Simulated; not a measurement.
# InCl: the cell at several levels of theory

How does the equilibrium cell of InCl, database structure depend on the functional? It is relaxed with PBE-D3(BJ), r2SCAN+rVV10 and PBE-D4.

Program: an electronic-structure code. PAW datasets, plane waves, zero pressure. Computed at 0 K without zero-point motion; spin polarisation is off.

### 1 The system as given

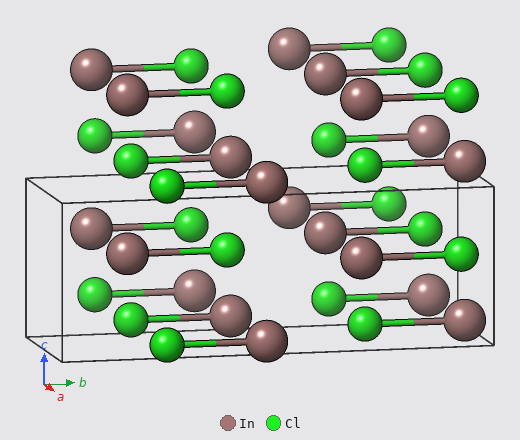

The structure, slightly off an axis: indium brown, chlorine green. 2×1×2 conventional cells are drawn.

Structure file:

Space group Cmcm (No. 63). a = 4.327 Å, b = 12.215 Å, c = 4.434 Å, α = 90.00°, β = 90.00°, γ = 90.00°
```tsv
atom	site	symmetry	x	y	z
In	4c	m2m	0.0000	0.6097	0.7500
Cl	4c	m2m	0.5000	0.6596	0.2500
```

### 2 PBE-D3(BJ): cell and atoms

File input.yaml:

```yaml
crystal:
  lattice:
    - [2.1634359869, -6.1076366535, 0.0]
    - [2.1634359869, 6.1076366535, 0.0]
    - [0.0, 0.0, 4.43369647]
  atoms:
    - { symbol: In, position: [0.39030126, 0.60969874, 0.75] }
    - { symbol: In, position: [0.60969874, 0.39030126, 0.25] }
    - { symbol: Cl, position: [0.8404269, 0.1595731, 0.25] }
    - { symbol: Cl, position: [0.1595731, 0.8404269, 0.75] }
kpoints:
  mp_grid: { grid: [6, 6, 6] }
hamiltonian:
  xc: pbe
  dispersion: d3bj
scf:
  occupations: { method: fermi_dirac, width: 0.02 }
relax:
  f_tol: 0.005
  cell: {}
```

On the command line:

```bash
dft run input.yaml --threads 2 --pin off --max-ram 2211MiB --backend cpu --events-out ev --progress --plain --runs-dir out
```

Standard output:

```text
Warning: RAYON_NUM_THREADS=2 ignored (pool sized by the plan → 2); use --threads N
Engine: dft, x86_64-unknown-linux-gnu
Pseudopotentials: kind: paw
Pseudopotential: In, paw, valence charge 13, recommended cutoff 420 eV (normal), In.paw
Pseudopotential: Cl, paw, valence charge 7, recommended cutoff 420 eV (normal), Cl.paw
Functional definition: PBE
  parameter kappa = 0.804
  parameter beta = 0.06672455060314922
  exchange = pbe_x(kappa = kappa, mu = beta*pi^2/3)
  correlation = pbe_c(beta = beta)
Crystal: 4 atoms, lattice volume = 117.169 Å³
Basis set: ecut = 420 eV, 2269 PW (Γ), exchange–correlation on 90×90×60 points (8 copies of the dense FFT grid, shifted against one another)
Bands: 24, of which v1, the nominal top of the filled ones, is band 20 counted from 1 (19 counted from 0)
Symmetry: 8 space group operations
Space group: Cmcm (ITA 63), of the structure as read, at distance tolerance 4.9e-5 Å
k-points: 52 of 216
Non-local potential: In, projectors of the file, l = 0: 2, l = 1: 2, l = 2: 2, l = 3: 2
Non-local potential: Cl, projectors of the file, l = 0: 2, l = 1: 2, l = 2: 2
PAW form: soft (Blöchl's): semilocal exchange-correlation on the pseudo side does not see the compensation charge
PAW one-centre angular grid: In, 590 points (default); XC on 64 Gauss nodes
PAW one-centre angular grid: Cl, 110 points (default); XC on 64 Gauss nodes
Initial density: superposition of atomic densities (neutral atoms: chi_scale 0, normalization atom), corrected by the library's trained network
Initial wavefunctions: pseudopotential atomic-orbital guess
Functional: x = pbe(κ = 0.804, μ = 0.2195149727645171), c = pbe(β = 0.06672455060314922)
SCF iter   1: F=—  HF=-13358.925809 eV  |F-HF|=—  |Δ(HF+E_count)|=         —  Δρ=9.99e-4  dr2=1.10e-3  ethr=1.77e-3  ⟨swp⟩=6.9  Hψ=5680  notcnv=0
preconditioner: auto → Resta (q_TF=auto, 2.281 Å⁻¹)  ε∞=3.8  [insulator: Δε(μ)=1.166 eV  Ē_g=13.010 eV  σ=0.020 eV  W_gap=1.00  n_scr=26 (ndim 8)  ℏωp=21.7 eV  f_vac=0.019  D(μ)=0.00/eV (n_scr^D=0)  ε∞_Penn≈3.8]
SCF iter   2: F=—  HF=-13358.923527 eV  |F-HF|=—  |Δ(HF+E_count)|=   2.28e-3  Δρ=6.00e-4  dr2=4.91e-4  ethr=2.75e-6  ⟨swp⟩=2.0  Hψ=2864  notcnv=0
SCF iter   3: F=—  HF=-13358.923729 eV  |F-HF|=—  |Δ(HF+E_count)|=   2.02e-4  Δρ=2.53e-4  dr2=7.53e-5  ethr=1.23e-6  ⟨swp⟩=2.0  Hψ=2190  notcnv=0
SCF iter   4: F=—  HF=-13358.923736 eV  |F-HF|=—  |Δ(HF+E_count)|=   6.99e-6  Δρ=1.13e-4  dr2=1.56e-5  ethr=1.88e-7  ⟨swp⟩=3.0  Hψ=2197  notcnv=0
SCF iter   5: F=—  HF=-13358.923735 eV  |F-HF|=—  |Δ(HF+E_count)|=   8.89e-7  Δρ=1.86e-5  dr2=7.18e-7  ethr=3.91e-8  ⟨swp⟩=2.0  Hψ=2184  notcnv=0
SCF iter   6: F=-13358.923735 eV  HF=-13358.923735 eV  |F-HF|=1.85e-8  |Δ(HF+E_count)|=   2.66e-7  Δρ=6.76e-6  dr2=8.80e-8  ethr=2.50e-10  ⟨swp⟩=3.1  Hψ=5725  notcnv=0
SCF 1 converged in 6 iterations: F = -13358.923735 eV  dr2 = 8.80e-8
relax step   1: F+E_penalty+E_count = -13358.92373546 eV  Δ(F+E_penalty+E_count) = +0.000e0 eV  max|allowed force component| = 1.136e-1 eV/Å  Δτ_max = 0.0000 Å  P = -0.139 GPa  Ω = 117.169 Å³  (6 SCF iters, dr2 threshold 1.00e-7 eV, accepted)
Crystal: 4 atoms, lattice volume = 116.083 Å³
Basis set: ecut = 420 eV, 2257 PW (Γ), exchange–correlation on 90×90×60 points (8 copies of the dense FFT grid, shifted against one another)
Initial density: handed on by an earlier stage of this run
Initial wavefunctions: those handed on with the density
iter 1 solved again at ethr=2.56e-5 eV; its pass at ethr=3.10e-3 eV (dr2=1.02e-2 eV) is discarded
SCF iter   1: F=—  HF=-13358.933215 eV  |F-HF|=—  |Δ(HF+E_count)|=         —  Δρ=2.18e-3  dr2=1.03e-2  ethr=2.56e-5  ⟨swp⟩=1.8  Hψ=7137  notcnv=0
preconditioner: auto → Resta (q_TF=auto, 2.284 Å⁻¹)  ε∞=3.8  [insulator: Δε(μ)=1.138 eV  Ē_g=13.048 eV  σ=0.020 eV  W_gap=1.00  n_scr=26 (ndim 8)  ℏωp=21.8 eV  f_vac=0.014  D(μ)=0.00/eV (n_scr^D=0)  ε∞_Penn≈3.8]
SCF iter   2: F=—  HF=-13358.930784 eV  |F-HF|=—  |Δ(HF+E_count)|=   2.43e-3  Δρ=7.89e-4  dr2=7.26e-4  ethr=2.56e-5  ⟨swp⟩=2.5  Hψ=2099  notcnv=0
SCF iter   3: F=—  HF=-13358.930673 eV  |F-HF|=—  |Δ(HF+E_count)|=   1.11e-4  Δρ=2.54e-4  dr2=3.98e-5  ethr=1.82e-6  ⟨swp⟩=2.1  Hψ=1675  notcnv=0
SCF iter   4: F=—  HF=-13358.930670 eV  |F-HF|=—  |Δ(HF+E_count)|=   3.72e-6  Δρ=4.44e-5  dr2=2.86e-6  ethr=9.94e-8  ⟨swp⟩=2.6  Hψ=2170  notcnv=0
SCF iter   5: F=-13358.930670 eV  HF=-13358.930670 eV  |F-HF|=1.03e-7  |Δ(HF+E_count)|=   6.91e-7  Δρ=1.03e-5  dr2=1.49e-7  ethr=1.00e-9  ⟨swp⟩=5.0  Hψ=4927  notcnv=0
SCF 2 converged in 5 iterations: F = -13358.930670 eV  dr2 = 1.49e-7
relax step   2: F+E_penalty+E_count = -13358.93067038 eV  Δ(F+E_penalty+E_count) = -6.935e-3 eV  max|allowed force component| = 4.905e-2 eV/Å  Δτ_max = 0.0565 Å  P = +0.024 GPa  Ω = 116.083 Å³  energy of the carried Pulay correction = +1.499e-4 eV  (5 SCF iters, dr2 threshold 4.00e-7 eV, accepted)
Crystal: 4 atoms, lattice volume = 115.664 Å³
Basis set: ecut = 420 eV, 2253 PW (Γ), exchange–correlation on 90×90×60 points (8 copies of the dense FFT grid, shifted against one another)
iter 1 solved again at ethr=1.03e-6 eV; its pass at ethr=3.10e-3 eV (dr2=4.12e-4 eV) is discarded
SCF iter   1: F=—  HF=-13358.931910 eV  |F-HF|=—  |Δ(HF+E_count)|=         —  Δρ=6.14e-4  dr2=4.13e-4  ethr=1.03e-6  ⟨swp⟩=2.5  Hψ=7102  notcnv=0
preconditioner: auto → Resta (q_TF=auto, 2.286 Å⁻¹)  ε∞=3.8  [insulator: Δε(μ)=1.100 eV  Ē_g=13.031 eV  σ=0.020 eV  W_gap=1.00  n_scr=26 (ndim 8)  ℏωp=21.8 eV  f_vac=0.012  D(μ)=0.00/eV (n_scr^D=0)  ε∞_Penn≈3.8]
SCF iter   2: F=—  HF=-13358.931805 eV  |F-HF|=—  |Δ(HF+E_count)|=   1.05e-4  Δρ=2.57e-4  dr2=4.62e-5  ethr=1.03e-6  ⟨swp⟩=2.0  Hψ=2167  notcnv=0
SCF iter   3: F=—  HF=-13358.931797 eV  |F-HF|=—  |Δ(HF+E_count)|=   8.47e-6  Δρ=7.36e-5  dr2=4.09e-6  ethr=1.15e-7  ⟨swp⟩=3.0  Hψ=2262  notcnv=0
SCF iter   4: F=—  HF=-13358.931799 eV  |F-HF|=—  |Δ(HF+E_count)|=   1.60e-6  Δρ=1.18e-5  dr2=2.53e-7  ethr=1.02e-8  ⟨swp⟩=2.1  Hψ=1724  notcnv=0
SCF iter   5: F=-13358.931799 eV  HF=-13358.931799 eV  |F-HF|=1.28e-8  |Δ(HF+E_count)|=   1.21e-7  Δρ=3.21e-6  dr2=1.61e-8  ethr=3.76e-10  ⟨swp⟩=4.2  Hψ=4196  notcnv=0
SCF 3 converged in 5 iterations: F = -13358.931799 eV  dr2 = 1.61e-8
relax step   3: F+E_penalty+E_count = -13358.93179866 eV  Δ(F+E_penalty+E_count) = -1.128e-3 eV  max|allowed force component| = 1.757e-3 eV/Å  Δτ_max = 0.0159 Å  P = -0.034 GPa  Ω = 115.664 Å³  energy of the carried Pulay correction = +2.085e-4 eV  (5 SCF iters, dr2 threshold 1.50e-7 eV, accepted)
Crystal: 4 atoms, lattice volume = 115.469 Å³
iter 1 solved again at ethr=1.76e-7 eV; its pass at ethr=3.10e-3 eV (dr2=7.04e-5 eV) is discarded
SCF iter   1: F=—  HF=-13358.931893 eV  |F-HF|=—  |Δ(HF+E_count)|=         —  Δρ=1.36e-4  dr2=6.96e-5  ethr=1.76e-7  ⟨swp⟩=2.0  Hψ=6606  notcnv=0
preconditioner: auto → Resta (q_TF=auto, 2.286 Å⁻¹)  ε∞=3.8  [insulator: Δε(μ)=1.093 eV  Ē_g=13.036 eV  σ=0.020 eV  W_gap=1.00  n_scr=26 (ndim 8)  ℏωp=21.9 eV  f_vac=0.012  D(μ)=0.00/eV (n_scr^D=0)  ε∞_Penn≈3.8]
SCF iter   2: F=—  HF=-13358.931866 eV  |F-HF|=—  |Δ(HF+E_count)|=   2.72e-5  Δρ=3.79e-5  dr2=4.91e-6  ethr=1.74e-7  ⟨swp⟩=3.0  Hψ=2173  notcnv=0
SCF iter   3: F=—  HF=-13358.931863 eV  |F-HF|=—  |Δ(HF+E_count)|=   2.50e-6  Δρ=1.56e-5  dr2=4.31e-7  ethr=1.23e-8  ⟨swp⟩=2.7  Hψ=1998  notcnv=0
SCF iter   4: F=—  HF=-13358.931863 eV  |F-HF|=—  |Δ(HF+E_count)|=   5.25e-8  Δρ=3.03e-6  dr2=1.63e-8  ethr=1.08e-9  ⟨swp⟩=2.8  Hψ=2165  notcnv=0
SCF iter   5: F=-13358.931863 eV  HF=-13358.931863 eV  |F-HF|=6.31e-10  |Δ(HF+E_count)|=   8.00e-9  Δρ=8.09e-7  dr2=8.37e-10  ethr=1.76e-11  ⟨swp⟩=4.1  Hψ=4188  notcnv=0
SCF 4 converged in 5 iterations: F = -13358.931863 eV  dr2 = 8.37e-10
relax step   4: F+E_penalty+E_count = -13358.93186296 eV  Δ(F+E_penalty+E_count) = -6.430e-5 eV  max|allowed force component| = 9.607e-4 eV/Å  Δτ_max = 0.0018 Å  P = -0.007 GPa  Ω = 115.469 Å³  energy of the carried Pulay correction = +2.358e-4 eV  (5 SCF iters, dr2 threshold 7.06e-9 eV, accepted)
Initial wavefunctions: pseudopotential atomic-orbital guess (no wavefunctions were taken with the density)
iter 1 solved again at ethr=4.07e-7 eV; its pass at ethr=3.10e-3 eV (dr2=1.63e-4 eV) is discarded
SCF iter   1: F=—  HF=-13358.931631 eV  |F-HF|=—  |Δ(HF+E_count)|=         —  Δρ=2.15e-5  dr2=8.89e-8  ethr=4.07e-7  ⟨swp⟩=3.0  Hψ=8713  notcnv=0
eigensolver tolerance schedule: the retry pair's looser diagonalisation over-reported the residual by 1828.42 of it (diagonalisation noise at 0.32 of the residual, at the tolerance the schedule requests for it); recorded, not acted on — ethr = c·dr2/N_el stays at c = 1.0e-1
preconditioner: auto → Resta (q_TF=auto, 2.286 Å⁻¹)  ε∞=3.8  [insulator: Δε(μ)=1.094 eV  Ē_g=13.036 eV  σ=0.020 eV  W_gap=1.00  n_scr=26 (ndim 8)  ℏωp=21.9 eV  f_vac=0.012  D(μ)=0.00/eV (n_scr^D=0)  ε∞_Penn≈3.8]
SCF iter   2: F=—  HF=-13358.931620 eV  |F-HF|=—  |Δ(HF+E_count)|=   1.17e-5  Δρ=1.14e-5  dr2=2.52e-8  ethr=2.22e-10  ⟨swp⟩=2.3  Hψ=2469  notcnv=0
SCF iter   3: F=—  HF=-13358.931620 eV  |F-HF|=—  |Δ(HF+E_count)|=   2.97e-8  Δρ=2.04e-6  dr2=3.08e-9  ethr=6.31e-11  ⟨swp⟩=2.0  Hψ=2189  notcnv=0
SCF iter   4: F=—  HF=-13358.931620 eV  |F-HF|=—  |Δ(HF+E_count)|=   1.36e-9  Δρ=6.01e-7  dr2=2.48e-10  ethr=7.71e-12  ⟨swp⟩=2.0  Hψ=2188  notcnv=0
SCF iter   5: F=—  HF=-13358.931620 eV  |F-HF|=—  |Δ(HF+E_count)|=  1.00e-10  Δρ=2.54e-7  dr2=4.01e-11  ethr=1.00e-12  ⟨swp⟩=4.0  Hψ=4479  notcnv=0
SCF iter   6: F=-13358.931620 eV  HF=-13358.931620 eV  |F-HF|=0.00e0  |Δ(HF+E_count)|=  1.64e-11  Δρ=3.22e-8  dr2=1.45e-12  ethr=1.00e-12  ⟨swp⟩=4.0  Hψ=3943  notcnv=0
SCF 5 converged in 6 iterations: F = -13358.931620 eV  dr2 = 1.45e-12
relax step   5: F+E_penalty+E_count = -13358.93161964 eV  Δ(F+E_penalty+E_count) = +2.433e-4 eV  max|allowed force component| = 9.241e-4 eV/Å  Δτ_max = 0.0000 Å  P = -0.007 GPa  Ω = 115.469 Å³  stress off target by 2.32e-2 GPa  SCF on the basis re-selected at this cell (its energy is not comparable with the rows above)  (6 SCF iters)
basis re-selected at this cell: Δ(F+E_penalty+E_count) = +2.433e-4 eV, ΔP = -0.000 GPa vs the last step (what re-selecting the basis moved, of the pressure what is left beyond the Pulay correction that the steps carried, after the strain that the cell walked since its last selection, with what the two solves' SCF thresholds leave and, on support functions, any second-order correction that the steps lacked; it is no measure of the basis error at this ecutwfc). This SCF's stress stands 2.32e-2 GPa from its target on what of the cell is left free (relax.cell.stress_tol is 5.00e-2 GPa) and its largest allowed force component is 9.24e-4 eV/Å (relax.f_tol is 5.00e-3 eV/Å): within both
SCF converged after 6 iterations
Free energy (F): -13358.931620 eV
Harris-Foulkes:  -13358.931620 eV  (|F-HF|=0.00e0)
Internal energy: -13358.931620 eV  (E = F + TS)
E sigma→0 (E₀):  -13358.931620 eV
Fermi energy:    6.056309 eV
--- Per-component energies (eV) ---
  E_band       = -172.738324
  E_kinetic    = 799.297577
  E_local      = -3015.114276  (includes V_loc(G=0)·N_el)
  E_nonlocal   = 788.921822
  E_hartree    = 1139.715047
  E_xc         = -646.559968
  E_vxc        = -443.515983  (∫ρ·V_xc dr)
  E_paw        = -9616.827411  (= ΣΔE_a)
  E_vpaw       = -581.757752  (= ΣTr[D̂ρ^β])
  E_aug_tail   = 0.000232  (compensation charges beyond the density's cutoff)
  E_ewald      = -2807.443249
  E_disp       = -0.921394  (pairwise vdW)
  E_smearing   = -0.000000  (= −TS)
  E_closure    = 0.000000  (closes the sum)
  Σ components = -13358.931620   (vs F -13358.931620, Δ=0.00e0)
--- Forces (eV/Å), atoms counted from 1 ---
  atom   1  In     0.00000000    -0.00047671     0.00000000
  atom   2  In    -0.00000000     0.00047671     0.00000000
  atom   3  Cl     0.00000000     0.00092413     0.00000000
  atom   4  Cl    -0.00000000    -0.00092413     0.00000000
  max |Σ_I F_I| component: 2.78e-17 eV/Å
--- Stress (GPa, compression-positive) ---
       -0.023206      -0.000000       0.000000
       -0.000000       0.001926       0.000000
        0.000000       0.000000      -0.000763
  P = ⅓ Tr σ = -0.0073 GPa (-0.073 kbar)
--- Relaxed structure (4 steps of the walk, 4 accepted, 1 SCFs on fresh bases) ---
  F+E_penalty+E_count = -13358.93161964 eV   max|allowed force component| = 9.241e-4 eV/Å   (the final SCF, on the basis selected at the relaxed cell)
  cell:  # Å, volume = 115.4692 Å³
    - [2.1544429950192434, -6.0332796024927475, -2.3363820647796047e-33]
    - [2.1544429950192434, 6.0332796024927475, 5.482506578769773e-34]
    - [-1.8322779029945865e-33, 1.0470159445683352e-33, 4.441685262686175]
  atoms:
    - { symbol: In, position: [0.3907465124367027, 0.6092534875632971, 0.7499999999999998] }
    - { symbol: In, position: [0.6092534875632971, 0.3907465124367027, 0.24999999999999997] }
    - { symbol: Cl, position: [0.8463405252367935, 0.15365947476320635, 0.24999999999999997] }
    - { symbol: Cl, position: [0.15365947476320635, 0.8463405252367935, 0.7499999999999998] }
```

Wall time 36 s (2 threads of Intel Xeon Platinum 8259CL at 2.50GHz (Skylake/Cascade Lake), shared host); peak memory 0.54 GiB.

Ionic steps:

```
step  energy change (meV/atom)  largest force (eV/Å)  pressure (GPa)  volume (Å³/atom)
   1                       0.0                0.1136           -0.14            29.292
   2                      -1.7                0.0490            0.02            29.021
   3                      -2.0                0.0018           -0.03            28.916
   4                      -2.0                0.0010           -0.01            28.867
   5                      -2.0                0.0009           -0.01            28.867
```

Step 5 solves the same cell on a plane-wave basis chosen anew, so the energy can jump there without a move.

The table lists every geometry solved, with passes on a fresh basis, whose energies don't compare exactly with the rows above.

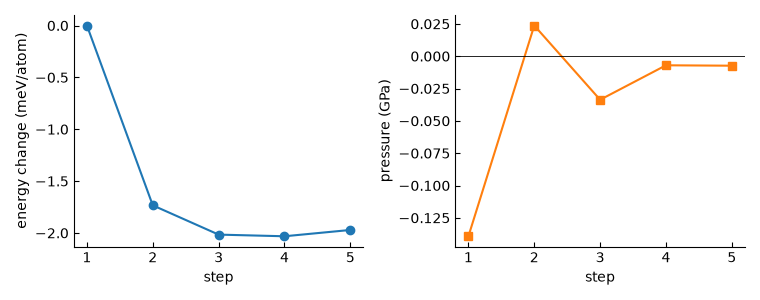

Energy and pressure along the relaxation.

```
                       before   after   change
                a (Å)   4.327   4.309  -0.42 %
                b (Å)  12.215  12.067  -1.22 %
                c (Å)   4.434   4.442  +0.18 %
     volume (Å³/atom)  29.292  28.867  -1.45 %
shortest distance (Å)   2.818   2.861  +1.51 %
          space group    Cmcm    Cmcm     same
```

(Continued in part 2 of 3.)
